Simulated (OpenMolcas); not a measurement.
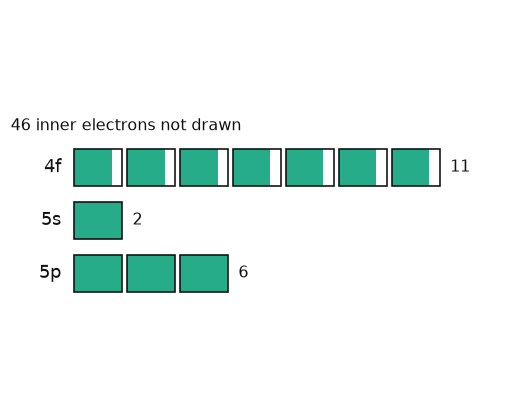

*The outer shells of the leading configuration of the lowest level: a box for each of the 2l + 1 orbitals, shaded by the share of the shell that is filled, with the electron count at the right.*

**Multiconfigurational calculation: Er³⁺ (part 1 of 2)**

System: Er³⁺, among 3 point charges of −1 e at 2.63 Å, trigonal planar (D3h), whose field is part of the energies.
Method: state-averaged CASSCF, active space 11 electrons in the shell 4f, basis ANO-RCC-VDZP, DKH2 scalar Hamiltonian, spin-orbit coupling by RASSI with atomic mean-field integrals (OpenMolcas).

## Input
```
&GATEWAY
Coord
1

Er 0.0 0.0 0.0
Basis=ANO-RCC-VDZP
Group=NoSym
NoMove
AngMom=0.0 0.0 0.0
AMFI
XField
3 Angstrom 0
2.630000 0.000000 0.000000 -1.000000
-1.315000 2.277647 0.000000 -1.000000
-1.315000 -2.277647 0.000000 -1.000000
&SEWARD
&RASSCF
FileOrb=start.orb
Symmetry=1
Spin=4
nActEl=11 0 0
Inactive=27
Ras2=7
CIRoot=35 35 1
SDav=35
CIMx=300
Iter=120 100
PrWF=0.3
OrbListing=Nothing
MaxOrb=0
>>> COPY $Project.JobIph JOB001
&RASSCF
FileOrb=start.orb
Symmetry=1
Spin=2
nActEl=11 0 0
Inactive=27
Ras2=7
CIRoot=112 112 1
SDav=112
CIMx=300
Iter=120 100
PrWF=0.3
OrbListing=Nothing
MaxOrb=0
CIOnly
>>> COPY $Project.JobIph JOB002
&RASSI
NrOfJobIphs=2 30 64
1 2 3 4 5 6 7 8 9 10 11 12 13 14 15 16 17 18 19 20 21 22 23 24 25 26 27
28 29 30
1 2 3 4 5 6 7 8 9 10 11 12 13 14 15 16 17 18 19 20 21 22 23 24 25 26 27
28 29 30 31 32 33 34 35 36 37 38 39 40 41 42 43 44 45 46 47 48 49 50 51
52 53 54 55 56 57 58 59 60 61 62 63 64
IphNames
JOB001
JOB002
EJob
SpinOrbit
DIPRint=1.0
SOCoupling=1000.0
Subsets=2
Property=9
'ANGMOM' 1 'ANGMOM' 2 'ANGMOM' 3 'MLTPL  1' 1 'MLTPL  1' 2 'MLTPL  1' 3
'AMFI' 1 'AMFI' 2 'AMFI' 3
SOProperty=3
'ANGMOM' 1 'ANGMOM' 2 'ANGMOM' 3
```

The file start.orb holds starting orbitals from an earlier step. A driver script formed the levels outside the program, from RASSI's spin-orbit matrix and the active-space energies, averaged over the components of each term or state.

Hardware: 1 thread of Intel Xeon (Sapphire Rapids), 192 GiB of memory available, shared host.

Command:
```bash
OMP_NUM_THREADS=1 MOLCAS_MEM=2252 MOLCAS_PROJECT=a pymolcas a.inp > a.log  # once for each step of the input, in one work folder
```

## Log (extracts)
```
--- SEWARD ---
Basis set label: ER.ANO-RCC...7S6P4D2F1G.

      Electronic valence basis set:
      ------------------
      Associated Effective Charge  68.000000 au
      Associated Actual Charge     68.000000 au
      Nuclear Model: Point charge

      Shell  nPrim  nBasis  Cartesian Spherical Contaminant
         s      25       7        X
         p      22       6        X
         d      15       4                 X
         f      11       2                 X
         g       4       1                 X
                  Relativistic Douglas-Kroll-Hess integrals:
                    - DKH order of Hamiltonian: 2
                    - DKH order of Properties : 0
                  Atomic mean-field integrals
--- RASSCF ---
Wave function specifications:
      -----------------------------

      Number of closed shell electrons          54
      Number of electrons in active shells      11
      Max number of holes in RAS1 space          0
      Max nr of electrons in RAS3 space          0
      Number of inactive orbitals               27
      Number of active orbitals                  7
      Number of secondary orbitals              34
      Spin quantum number                      1.5
      State symmetry                             1
Orbital specifications:
      -----------------------

      Symmetry species                           1
                                                 a
      Frozen orbitals                            0
      Inactive orbitals                         27
      Active orbitals                            7
      RAS1 orbitals                              0
      RAS2 orbitals                              7
      RAS3 orbitals                              0
      Secondary orbitals                        34
      Deleted orbitals                           0
      Number of basis functions                 68
      Number of CSFs                            35
      Number of root(s) required                35
      Iter CI   SX   CI       RASSCF       Energy    max ROT     max BLB   max BLB  Level Ln srch  Step   QN
          iter iter root      energy       change     param      element    value   shift minimum  type update
 Nr of preliminary CI iterations:   1
      Total energies have been shifted. Add               -13000.00 au
        1   1    7    0   -74.52273416    0.00E+00  -6.64E-02   34  59 1  3.72E-01*  0.00   0.00    SX    NO
        2   1    8    0   -74.55624406   -3.35E-02*  7.28E-02   31  56 1 -3.65E-01*  0.00   0.00    SX    NO
        3   1    7    0   -74.53600647    2.02E-02*  7.34E-02   31  56 1  4.08E-01*  0.00   0.00    SX    NO
        4   1    8    0   -74.54239911   -6.39E-03*  7.50E-02   31  56 1 -3.80E-01*  0.03   0.00    SX    NO
        5   1    7    0   -74.52598317    1.64E-02*  4.06E-02   31  56 1  4.24E-01*  0.00   0.49    SX   YES
        6   1    7    0   -74.67489018   -1.49E-01*  2.67E-03   31  56 1 -2.50E-02*  0.00   0.94    QN   YES
        7   1    6    0   -74.67551211   -6.22E-04*  5.47E-04   32  57 1  5.45E-03*  0.00   0.85    QN   YES
        8   1    5    0   -74.67553519   -2.31E-05* -3.09E-05   27  42 1  1.60E-04*  0.00   1.02    QN   YES
        9   1    4    0   -74.67553525   -6.03E-08*  7.30E-06   27  42 1  2.27E-05   0.00   1.11    QN   YES
       10   1    3    0   -74.67553526   -1.01E-09  -2.26E-06   34  50 1 -2.69E-06   0.00   1.06    QN   YES
      Convergence after 10 iterations
       11   1    3    0   -74.67553526   -2.18E-11  -2.26E-06   34  45 1  8.12E-07   0.00   1.06    QN   YES
      Natural orbitals and occupation numbers for root  1
      sym 1:   1.505377   1.499983   1.500037   1.999913   1.500037   1.499983   1.494668
      Natural orbitals and occupation numbers for root  2
      sym 1:   1.500430   1.500000   1.500000   2.000000   1.500000   1.500000   1.499570
      Natural orbitals and occupation numbers for root  3
      sym 1:   1.512986   1.512929   1.999838   1.000162   2.000000   1.487014   1.487071
::    RASSCF root number  1 Total energy: -13074.75917551
::    RASSCF root number  2 Total energy: -13074.75917533
::    RASSCF root number  3 Total energy: -13074.75874939
::    RASSCF root number  4 Total energy: -13074.75874939
::    RASSCF root number  5 Total energy: -13074.75840358
::    RASSCF root number  6 Total energy: -13074.75840358
::    RASSCF root number  7 Total energy: -13074.75812422
::    RASSCF root number  8 Total energy: -13074.75805798
::    RASSCF root number  9 Total energy: -13074.75782834
::    RASSCF root number 10 Total energy: -13074.75782834
::    RASSCF root number 11 Total energy: -13074.75765249
::    RASSCF root number 12 Total energy: -13074.75765249
::    RASSCF root number 13 Total energy: -13074.75758995
::    RASSCF root number 14 Total energy: -13074.67635050
::    RASSCF root number 15 Total energy: -13074.67621807
::    RASSCF root number 16 Total energy: -13074.67621807
::    RASSCF root number 17 Total energy: -13074.67574747
::    RASSCF root number 18 Total energy: -13074.67574747
::    RASSCF root number 19 Total energy: -13074.67557003
::    RASSCF root number 20 Total energy: -13074.67456655
::    RASSCF root number 21 Total energy: -13074.67452675
::    RASSCF root number 22 Total energy: -13074.62839382
::    RASSCF root number 23 Total energy: -13074.62831538
::    RASSCF root number 24 Total energy: -13074.62831538
::    RASSCF root number 25 Total energy: -13074.62831470
::    RASSCF root number 26 Total energy: -13074.62831470
::    RASSCF root number 27 Total energy: -13074.62812560
::    RASSCF root number 28 Total energy: -13074.62812560
::    RASSCF root number 29 Total energy: -13074.62801601
::    RASSCF root number 30 Total energy: -13074.62797845
--- RASSCF ---
Wave function specifications:
      -----------------------------

      Number of closed shell electrons          54
      Number of electrons in active shells      11
      Max number of holes in RAS1 space          0
      Max nr of electrons in RAS3 space          0
      Number of inactive orbitals               27
      Number of active orbitals                  7
      Number of secondary orbitals              34
      Spin quantum number                      0.5
      State symmetry                             1
Orbital specifications:
      -----------------------

      Symmetry species                           1
                                                 a
      Frozen orbitals                            0
      Inactive orbitals                         27
      Active orbitals                            7
      RAS1 orbitals                              0
      RAS2 orbitals                              7
      RAS3 orbitals                              0
      Secondary orbitals                        34
      Deleted orbitals                           0
      Number of basis functions                 68
      Number of CSFs                           112
      Number of root(s) required               112
      Iter CI   SX   CI       RASSCF       Energy    max ROT     max BLB   max BLB  Level Ln srch  Step   QN
          iter iter root      energy       change     param      element    value   shift minimum  type update
 Nr of preliminary CI iterations:   1
        1   1    0    0-13074.55063163    0.00E+00   0.00E+00   34  59 1 -9.85E-03*  0.00   0.00    SX    NO
      Natural orbitals and occupation numbers for root  1
      sym 1:   1.549650   1.551998   1.618960   1.560877   1.618960   1.551998   1.547556
      Natural orbitals and occupation numbers for root  2
      sym 1:   1.539890   1.565278   1.585950   1.547404   1.597716   1.618130   1.545632
      Natural orbitals and occupation numbers for root  3
      sym 1:   1.618084   1.565419   1.597768   1.547567   1.585875   1.539795   1.545493
::    RASSCF root number  1 Total energy: -13074.67721604
::    RASSCF root number  2 Total energy: -13074.67719732
::    RASSCF root number  3 Total energy: -13074.67719732
::    RASSCF root number  4 Total energy: -13074.67713737
::    RASSCF root number  5 Total energy: -13074.67713737
::    RASSCF root number  6 Total energy: -13074.67703555
::    RASSCF root number  7 Total energy: -13074.67702693
::    RASSCF root number  8 Total energy: -13074.67688185
::    RASSCF root number  9 Total energy: -13074.67688185
::    RASSCF root number 10 Total energy: -13074.67669060
::    RASSCF root number 11 Total energy: -13074.67669060
::    RASSCF root number 12 Total energy: -13074.65082983
::    RASSCF root number 13 Total energy: -13074.65069550
::    RASSCF root number 14 Total energy: -13074.65069550
::    RASSCF root number 15 Total energy: -13074.65030922
::    RASSCF root number 16 Total energy: -13074.65030922
::    RASSCF root number 17 Total energy: -13074.64971202
::    RASSCF root number 18 Total energy: -13074.64971035
::    RASSCF root number 19 Total energy: -13074.64894013
::    RASSCF root number 20 Total energy: -13074.64894013
::    RASSCF root number 21 Total energy: -13074.63822348
::    RASSCF root number 22 Total energy: -13074.63822348
::    RASSCF root number 23 Total energy: -13074.63717975
::    RASSCF root number 24 Total energy: -13074.63717971
::    RASSCF root number 25 Total energy: -13074.63623011
::    RASSCF root number 26 Total energy: -13074.63623011
::    RASSCF root number 27 Total energy: -13074.63540800
::    RASSCF root number 28 Total energy: -13074.63540800
::    RASSCF root number 29 Total energy: -13074.63474256
::    RASSCF root number 30 Total energy: -13074.63474218
```

(Continued in part 2.) Outcome of the run: converged.

Timing: the OpenMolcas run behind this took 34 s of wall time on one thread of Intel Xeon Platinum 8488C (Sapphire Rapids). The machine was shared with other jobs.
